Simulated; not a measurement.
# Lattice dynamics of SrCl2 (Fm-3m)

How does SrCl2 (Fm-3m) vibrate, and is this structure a minimum?

Method: DFT PBE, scalar-relativistic, plane waves, PAW.

## (1) Starting point

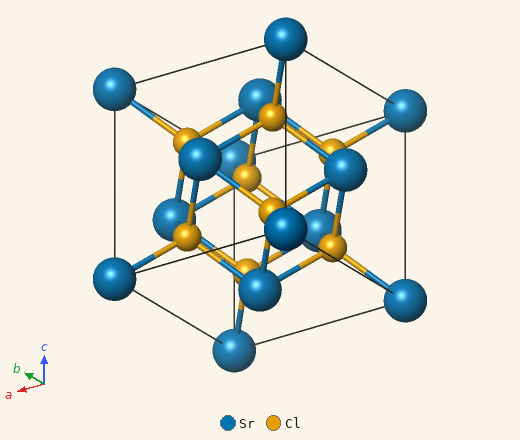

Start, viewed from a free direction; strontium blue, chlorine orange. This picture shows the conventional cell, with its axes. Some periodic images of atoms are drawn too.

As a file:

```cif
data_structure
_symmetry_space_group_name_H-M 'P 1'
_symmetry_Int_Tables_number 1
_cell_length_a 4.9333
_cell_length_b 4.9333
_cell_length_c 4.9333
_cell_angle_alpha 60.000
_cell_angle_beta 60.000
_cell_angle_gamma 60.000
_cell_volume 84.90
loop_
_atom_site_label
_atom_site_type_symbol
_atom_site_fract_x
_atom_site_fract_y
_atom_site_fract_z
_atom_site_occupancy
Sr1 Sr 0.00000 0.00000 0.00000 1
Cl2 Cl 0.25000 0.25000 0.25000 1
Cl3 Cl 0.75000 0.75000 0.75000 1
```

## (2) Bringing the structure to rest

Harmonic phonons are second derivatives at a point where the forces vanish, and they are wanted at zero stress, so atoms and cell are relaxed first.

Contents of input.yaml:

```yaml
crystal:
  lattice:
    - [0.0, 3.48835, 3.48835]
    - [3.48835, 0.0, 3.48835]
    - [3.48835, 3.48835, 0.0]
  atoms:
    - { symbol: Sr, position: [0.0, 0.0, 0.0] }
    - { symbol: Cl, position: [0.25, 0.25, 0.25] }
    - { symbol: Cl, position: [0.75, 0.75, 0.75] }
kpoints:
  mp_grid: { grid: [6, 6, 6] }
hamiltonian:
  xc: pbe
scf:
  occupations: { method: gaussian, width: 0.02 }
output:
  forces: true
  stress: true
  eigenvalues: true
  write_density: true
  write_potential: true
  elf: true
  volumetric_format: npy
relax:
  adjacent_minimum: "off"
  f_tol: 0.005
  max_steps: 80
  cell: { stress_tol: 0.05 }
```

Run with:

```bash
dft run input.yaml --threads 4 --pin off --max-ram 7168MiB --backend cpu --events-out ev --progress --plain --runs-dir out
```

Numbers of over 12 decimals in the logs are rounded to 6 here.

The program printed:

```text
Engine: dft, aarch64-unknown-linux-gnu
Pseudopotentials: kind: paw
Pseudopotential: Sr, paw, valence charge 10, recommended cutoff 420 eV (normal), Sr.paw
Pseudopotential: Cl, paw, valence charge 7, recommended cutoff 420 eV (normal), Cl.paw
Functional definition: PBE
  parameter kappa = 0.804
  parameter beta = 0.066725
  exchange = pbe_x(kappa = kappa, mu = beta*pi^2/3)
  correlation = pbe_c(beta = beta)
Crystal: 3 atoms, lattice volume = 84.897 Å³
Basis set: ecut = 420 eV, 1639 PW (Γ), exchange–correlation on 72×72×72 points (8 copies of the dense FFT grid, shifted against one another)
Bands: 16, of which v1, the nominal top of the filled ones, is band 12 counted from 1 (11 counted from 0)
Symmetry: 48 space group operations
Space group: Fm-3m (ITA 225), of the structure as read, at distance tolerance 4.4e-5 Å
k-points: 16 of 216
Non-local potential: Sr, projectors of the file, l = 0: 3, l = 1: 2, l = 2: 2
Non-local potential: Cl, projectors of the file, l = 0: 2, l = 1: 2, l = 2: 2
PAW form: soft (Blöchl's): semilocal exchange-correlation on the pseudo side does not see the compensation charge
PAW one-centre angular grid: Sr, 110 points (default); XC on 64 Gauss nodes
PAW one-centre angular grid: Cl, 110 points (default); XC on 64 Gauss nodes
Initial density: superposition of atomic densities (neutral atoms: chi_scale 0, normalization atom), corrected by the library's trained network
Initial wavefunctions: pseudopotential atomic-orbital guess
Functional: x = pbe(κ = 0.804, μ = 0.219515), c = pbe(β = 0.066725)
SCF iter   1: F=—  HF=-5710.723289 eV  |F-HF|=—  |Δ(HF+E_count)|=         —  Δρ=3.47e-4  dr2=5.06e-5  ethr=1.77e-3  ⟨swp⟩=9.2  Hψ=1886  notcnv=0
preconditioner: auto → none  [insulator: Δε(μ)=5.343 eV  Ē_g=14.081 eV  σ=0.020 eV  W_gap=1.00  n_scr=14 (ndim 8)  ℏωp=18.9 eV  f_vac=0.093  D(μ)=0.00/eV (n_scr^D=0)  ε∞_Penn≈2.8]
SCF iter   2: F=—  HF=-5710.724786 eV  |F-HF|=—  |Δ(HF+E_count)|=   1.50e-3  Δρ=1.75e-4  dr2=1.07e-5  ethr=2.11e-7  ⟨swp⟩=3.8  Hψ=891  notcnv=0
SCF iter   3: F=—  HF=-5710.724826 eV  |F-HF|=—  |Δ(HF+E_count)|=   4.02e-5  Δρ=8.41e-5  dr2=2.15e-6  ethr=4.46e-8  ⟨swp⟩=2.1  Hψ=451  notcnv=0
SCF iter   4: F=—  HF=-5710.724848 eV  |F-HF|=—  |Δ(HF+E_count)|=   2.21e-5  Δρ=2.13e-5  dr2=1.43e-7  ethr=8.96e-9  ⟨swp⟩=2.0  Hψ=460  notcnv=0
iter 5 did not close the SCF: its close was put off for the readings that it lacked (scf_convergence_deferred on its scf_iter line)
SCF iter   5: F=-5710.724850 eV  HF=-5710.724850 eV  |F-HF|=1.00e-7  |Δ(HF+E_count)|=   2.12e-6  Δρ=6.71e-6  dr2=2.44e-8  ethr=5.96e-10  ⟨swp⟩=2.0  Hψ=447  notcnv=0
SCF iter   6: F=-5710.724850 eV  HF=-5710.724850 eV  |F-HF|=2.53e-9  |Δ(HF+E_count)|=   1.14e-7  Δρ=2.83e-6  dr2=5.31e-9  ethr=1.02e-10  ⟨swp⟩=6.9  Hψ=1766  notcnv=0
SCF 1 converged in 6 iterations: F = -5710.724850 eV  dr2 = 5.31e-9
  greatest PAW one-centre occupation: 0.986 electrons in one spin orbital (limit 2), on the Sr atom at site 0 (counted from 0), in its partial waves of l = 0
relax step   1: F+E_penalty+E_count = -5710.72485031 eV  Δ(F+E_penalty+E_count) = +0.000e0 eV  max|allowed force component| = 9.637e-19 eV/Å  Δτ_max = 0.0000 Å  P = +0.988 GPa  Ω = 84.897 Å³  (6 SCF iters, dr2 threshold 1.00e-7 eV, accepted)
Crystal: 3 atoms, lattice volume = 87.170 Å³
Basis set: ecut = 420 eV, 1687 PW (Γ), exchange–correlation on 72×72×72 points (8 copies of the dense FFT grid, shifted against one another)
Initial density: handed on by an earlier stage of this run
Initial wavefunctions: those handed on with the density
iter 1 solved again at ethr=9.33e-6 eV; its pass at ethr=3.10e-3 eV (dr2=2.24e-3 eV) is discarded
SCF iter   1: F=—  HF=-5710.732850 eV  |F-HF|=—  |Δ(HF+E_count)|=         —  Δρ=9.34e-4  dr2=2.28e-3  ethr=9.33e-6  ⟨swp⟩=1.2  Hψ=1772  notcnv=0
preconditioner: auto → none  [insulator: Δε(μ)=5.270 eV  Ē_g=14.031 eV  σ=0.020 eV  W_gap=1.00  n_scr=14 (ndim 8)  ℏωp=18.7 eV  f_vac=0.098  D(μ)=0.00/eV (n_scr^D=0)  ε∞_Penn≈2.8]
SCF iter   2: F=—  HF=-5710.731974 eV  |F-HF|=—  |Δ(HF+E_count)|=   8.77e-4  Δρ=4.73e-4  dr2=2.76e-4  ethr=9.33e-6  ⟨swp⟩=2.8  Hψ=539  notcnv=0
SCF iter   3: F=—  HF=-5710.731946 eV  |F-HF|=—  |Δ(HF+E_count)|=   2.70e-5  Δρ=1.51e-4  dr2=2.61e-5  ethr=1.15e-6  ⟨swp⟩=2.1  Hψ=364  notcnv=0
SCF iter   4: F=—  HF=-5710.731949 eV  |F-HF|=—  |Δ(HF+E_count)|=   2.38e-6  Δρ=3.48e-5  dr2=8.58e-7  ethr=1.09e-7  ⟨swp⟩=2.7  Hψ=454  notcnv=0
SCF iter   5: F=-5710.731950 eV  HF=-5710.731950 eV  |F-HF|=4.74e-8  |Δ(HF+E_count)|=   6.62e-7  Δρ=7.68e-6  dr2=2.91e-8  ethr=1.25e-9  ⟨swp⟩=12.0  Hψ=2238  notcnv=0
SCF 2 converged in 5 iterations: F = -5710.731950 eV  dr2 = 2.91e-8
relax step   2: F+E_penalty+E_count = -5710.73194957 eV  Δ(F+E_penalty+E_count) = -7.099e-3 eV  max|allowed force component| = 1.581e-17 eV/Å  Δτ_max = 0.0000 Å  P = +0.039 GPa  Ω = 87.170 Å³  energy of the carried Pulay correction = -2.674e-5 eV  (5 SCF iters, dr2 threshold 3.00e-7 eV, accepted)
Initial wavefunctions: pseudopotential atomic-orbital guess (no wavefunctions were taken with the density)
iter 1 solved again at ethr=5.26e-8 eV; its pass at ethr=3.10e-3 eV (dr2=1.26e-5 eV) is discarded
SCF iter   1: F=—  HF=-5710.731958 eV  |F-HF|=—  |Δ(HF+E_count)|=         —  Δρ=1.95e-5  dr2=4.68e-8  ethr=5.26e-8  ⟨swp⟩=4.7  Hψ=2914  notcnv=0
preconditioner: auto → none  [insulator: Δε(μ)=5.241 eV  Ē_g=14.013 eV  σ=0.020 eV  W_gap=1.00  n_scr=14 (ndim 8)  ℏωp=18.7 eV  f_vac=0.096  D(μ)=0.00/eV (n_scr^D=0)  ε∞_Penn≈2.8]
SCF iter   2: F=—  HF=-5710.731978 eV  |F-HF|=—  |Δ(HF+E_count)|=   2.07e-5  Δρ=9.87e-6  dr2=1.18e-8  ethr=1.95e-10  ⟨swp⟩=2.2  Hψ=470  notcnv=0
SCF iter   3: F=—  HF=-5710.731981 eV  |F-HF|=—  |Δ(HF+E_count)|=   2.35e-6  Δρ=7.66e-7  dr2=6.43e-10  ethr=4.91e-11  ⟨swp⟩=2.6  Hψ=427  notcnv=0
SCF iter   4: F=-5710.731981 eV  HF=-5710.731981 eV  |F-HF|=6.55e-11  |Δ(HF+E_count)|=   2.88e-9  Δρ=2.36e-7  dr2=2.35e-11  ethr=1.00e-12  ⟨swp⟩=6.4  Hψ=1643  notcnv=0
SCF 3 converged in 4 iterations: F = -5710.731981 eV  dr2 = 2.35e-11
relax step   3: F+E_penalty+E_count = -5710.73198075 eV  Δ(F+E_penalty+E_count) = -3.119e-5 eV  max|allowed force component| = 1.484e-17 eV/Å  Δτ_max = 0.0000 Å  P = +0.040 GPa  Ω = 87.170 Å³  stress off target by 3.97e-2 GPa  SCF on the basis re-selected at this cell (its energy is not comparable with the rows above)  (4 SCF iters)
basis re-selected at this cell: Δ(F+E_penalty+E_count) = -3.119e-5 eV, ΔP = +0.001 GPa vs the last step (what re-selecting the basis moved, of the pressure what is left beyond the Pulay correction that the steps carried, after the strain that the cell walked since its last selection, with what the two solves' SCF thresholds leave and, on support functions, any second-order correction that the steps lacked; it is no m [...]
SCF converged after 4 iterations
Free energy (F): -5710.731981 eV
Harris-Foulkes:  -5710.731981 eV  (|F-HF|=6.55e-11)
Internal energy: -5710.731981 eV  (E = F + TS)
E sigma→0 (E₀):  -5710.731981 eV
Fermi energy:    5.472195 eV
--- Per-component energies (eV) ---
  E_band       = -152.751566
  E_kinetic    = 567.737245
  E_local      = -1198.003020  (includes V_loc(G=0)·N_el)
  E_nonlocal   = 258.724100
  E_hartree    = 330.442275
  E_xc         = -388.744916
  E_vxc        = -407.567979  (∫ρ·V_xc dr)
  E_paw        = -4013.335098  (= ΣΔE_a)
  E_vpaw       = -34.526677  (= ΣTr[D̂ρ^β])
  E_aug_tail   = 0.000179  (compensation charges beyond the density's cutoff)
  E_ewald      = -1267.552745
  E_smearing   = -0.000000  (= −TS)
  E_closure    = -0.000000  (closes the sum)
  Σ components = -5710.731981   (vs F -5710.731981, Δ=0.00e0)
--- Forces (eV/Å), atoms counted from 1 ---
  atom   1  Sr    -0.00000000     0.00000000    -0.00000000
  atom   2  Cl     0.00000000     0.00000000     0.00000000
  atom   3  Cl    -0.00000000    -0.00000000    -0.00000000
  max |Σ_I F_I| component: 2.31e-18 eV/Å
--- Stress (GPa, compression-positive) ---
        0.039663      -0.000000      -0.000000
        0.000000       0.039663      -0.000000
       -0.000000       0.000000       0.039663
  P = ⅓ Tr σ = 0.0397 GPa (0.397 kbar)
--- Band table (eV; the first three rows and the last of 16) ---
  k-point 0: bands = [... 8 lower, 0.8235, 2.5277, 2.5277, 2.5277, 8.0925, 8.9613, 8.9613, 11.7807]
  k-point 1: bands = [... 8 lower, 0.9962, 2.2290, 2.3865, 2.3865, 8.6737, 9.1558, 9.1558, 10.7997]
  k-point 2: bands = [... 8 lower, 1.3243, 1.7308, 2.0700, 2.0700, 9.4613, 9.4613, 9.6163, 10.7339]
  k-point 15: bands = [... 8 lower, 1.3522, 2.0598, 2.5318, 2.7853, 8.8162, 9.8956, 10.0683, 10.2097]
--- Relaxed structure (2 steps of the walk, 2 accepted, 1 SCFs on fresh bases) ---
  F+E_penalty+E_count = -5710.73198075 eV   max|allowed force component| = 1.484e-17 eV/Å   (the final SCF, on the basis selected at the relaxed cell)
  cell:  # Å, volume = 87.1700 Å³
    - [0, 3.519214, 3.519214]
    - [3.519214, 0, 3.519214]
    - [3.519214, 3.519214, 0]
  atoms:
    - { symbol: Sr, position: [0, 0, 0] }
    - { symbol: Cl, position: [0.25, 0.25, 0.25] }
    - { symbol: Cl, position: [0.75, 0.75, 0.75] }
```

The job ended after 1.6 s (4 threads of Arm Neoverse V2, shared host; peak memory 0.35 GiB; 5.6 s of CPU time).

Relaxation path:

| step | energy less that of the first step (eV) | largest force component (eV/Å) | pressure (GPa) | volume (Å³) |
| --- | --- | --- | --- | --- |
| 1 | 0.0000 | 0.0000 | 0.99 | 84.90 |
| 2 | -0.0071 | 0.0000 | 0.04 | 87.17 |
| 3* | -0.0071 | 0.0000 | 0.04 | 87.17 |

Relaxation steps marked * repeat the geometry before them on a plane-wave basis chosen anew for their cell, so energy and pressure can jump there.

The run keeps the 48 symmetry operations that it works with, so distortions that break them were not tested.

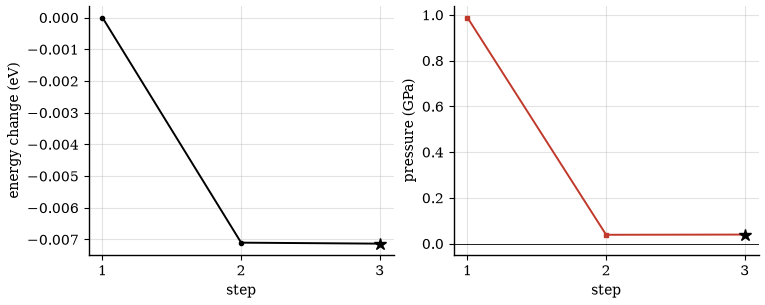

Energy and pressure along the relaxation. Stars mark steps on a basis chosen anew.

| conventional cell, symmetrised | before | after | change |
| --- | --- | --- | --- |
| a (Å) | 6.977 | 7.038 | +0.9 % |
| b (Å) | 6.977 | 7.038 | +0.9 % |
| c (Å) | 6.977 | 7.038 | +0.9 % |
| volume (Å³/atom) | 28.30 | 29.06 | +2.7 % |

The relaxed structure:

```cif
data_structure
_symmetry_space_group_name_H-M 'P 1'
_symmetry_Int_Tables_number 1
_cell_length_a 4.9769
_cell_length_b 4.9769
_cell_length_c 4.9769
_cell_angle_alpha 60.000
_cell_angle_beta 60.000
_cell_angle_gamma 60.000
_cell_volume 87.17
loop_
_atom_site_label
_atom_site_type_symbol
_atom_site_fract_x
_atom_site_fract_y
_atom_site_fract_z
_atom_site_occupancy
Sr1 Sr 0.00000 0.00000 0.00000 1
Cl2 Cl 0.25000 0.25000 0.25000 1
Cl3 Cl 0.75000 0.75000 0.75000 1
```

This step gave:

| Item | Value |
| --- | --- |
| pressure | 0.03966 GPa |
| gap on the k-mesh | 5.241 eV |
| volume per atom | 29.06 Å³ |
| direct gap on mesh | 5.518 eV |

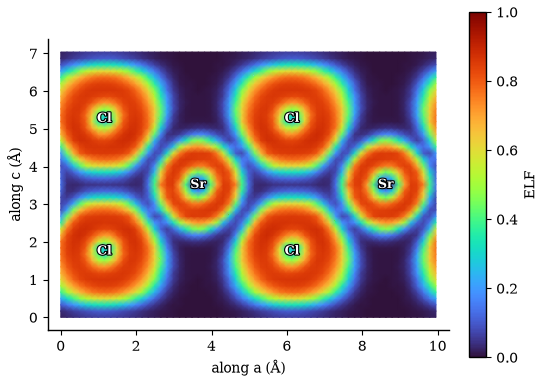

ELF in the ac plane of a cell with a along [110], b along [-110] and c along [001] of the cube at fractional y = 0.000, with atoms of Sr and Cl within 0.2 Å of it. It is the smooth field of the valence electrons, not physical close to the nuclei. The map starts off the cell's origin, so that atoms lie inside it.

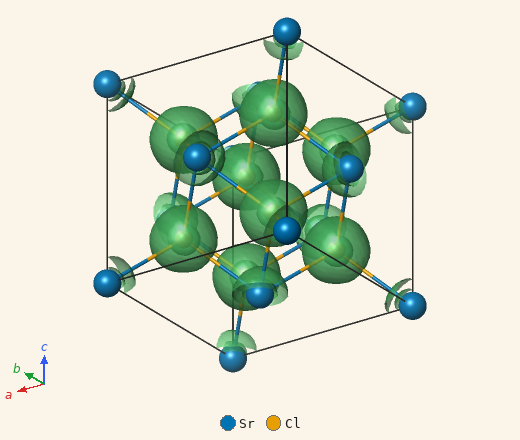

Surface of ELF = 0.8.

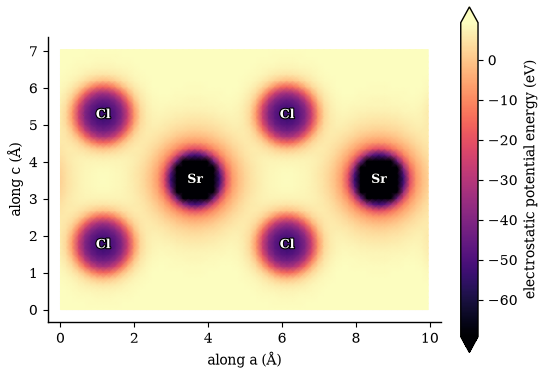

Electrostatic potential energy in the ac plane of a cell with a along [110], b along [-110] and c along [001] of the cube at fractional y = 0.000, with atoms of Sr and Cl within 0.2 Å of it. With pseudopotentials it is smooth inside the atoms' cores, unlike the true potential. The map starts off the cell's origin, so that atoms lie inside it.

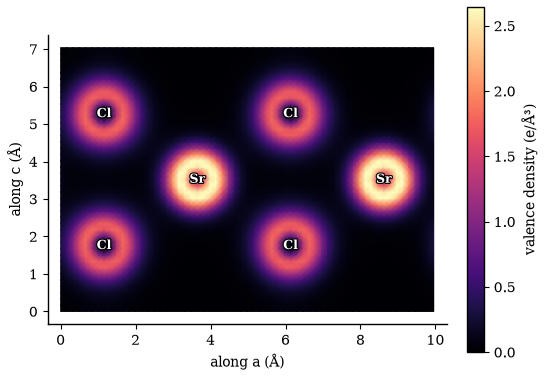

Valence density in the ac plane of a cell with a along [110], b along [-110] and c along [001] of the cube at fractional y = 0.000, with atoms of Sr and Cl within 0.2 Å of it. It is the smooth field of the valence electrons, not physical close to the nuclei. The map starts off the cell's origin, so that atoms lie inside it.

In this step the volume went from 28.30 to 29.06 Å³/atom.

## (3) Tight relaxation

Phonons need a cell at rest on their own settings, so the relaxation is repeated with tight tolerances on forces and stress on the k mesh and occupations of the first response run.

Contents of input.yaml:

```yaml
crystal:
  lattice:
    - [0.0, 3.5192137748, 3.5192137748]
    - [3.5192137748, 0.0, 3.5192137748]
    - [3.5192137748, 3.5192137748, 0.0]
  atoms:
    - { symbol: Sr, position: [0.0, 0.0, 0.0] }
    - { symbol: Cl, position: [0.25, 0.25, 0.25] }
    - { symbol: Cl, position: [0.75, 0.75, 0.75] }
kpoints:
  mp_grid: { grid: [6, 6, 6] }
hamiltonian:
  xc: pbe
scf:
  occupations: { method: fixed }
output:
  forces: true
  stress: true
  eigenvalues: true
relax:
  adjacent_minimum: "off"
  f_tol: 0.001
  max_steps: 60
  cell: { stress_tol: 0.01 }
```

The program printed:

```text
[...]
Crystal: 3 atoms, lattice volume = 87.170 Å³
Basis set: ecut = 420 eV, 1687 PW (Γ), exchange–correlation on 72×72×72 points (8 copies of the dense FFT grid, shifted against one another)
Bands: 16, of which v1, the nominal top of the filled ones, is band 12 counted from 1 (11 counted from 0)
Symmetry: 48 space group operations
[...]
k-points: 16 of 216
[...]
k-point 15: bands = [... 8 lower, 1.3444, 2.0512, 2.5225, 2.7755, 8.8060, 9.8828, 10.0562, 10.1967]
--- Relaxed structure (2 steps of the walk, 2 accepted, 1 SCFs on fresh bases) ---
[...]
cell:  # Å, volume = 87.2641 Å³
    - [0, 3.520480, 3.520480]
    - [3.520480, 0, 3.520480]
    - [3.520480, 3.520480, 0]
  atoms:
    - { symbol: Sr, position: [0, 0, 0] }
    - { symbol: Cl, position: [0.25, 0.25, 0.25] }
    - { symbol: Cl, position: [0.75, 0.75, 0.75] }
[key lines of the parts left out:]
SCF converged after 5 iterations
Free energy (F): -5710.731993 eV
Fermi energy:    2.841901 eV
P = ⅓ Tr σ = 0.0033 GPa (0.033 kbar)
```

Elapsed: 1.5 s, on 4 threads; peak memory 0.34 GiB; 5.1 s of CPU time.

Little changed from the start: no atom moved by 0.005 Å and no cell edge by 0.1 %.

This step gave:

| Quantity | Value |
| --- | --- |
| pressure | 0.003263 GPa |
| gap on the k-mesh | 5.237 eV |
| volume per atom | 29.09 Å³ |

The forces vanish by symmetry and the pressure is 0.003 GPa, within the tolerances set. The cell now holds 29.09 Å³/atom.

(Part 1 of 2 ends here.)

[Logs are printed without paths, hosts, clocks, repeated set-up lines and the standing remarks that a program may print on its own settings, such as how far it seeks lower states.]

[Hosts, paths, dates, database ids (printed as entryN), source tags and the programs' standing remarks are cut or masked in the printed files.]
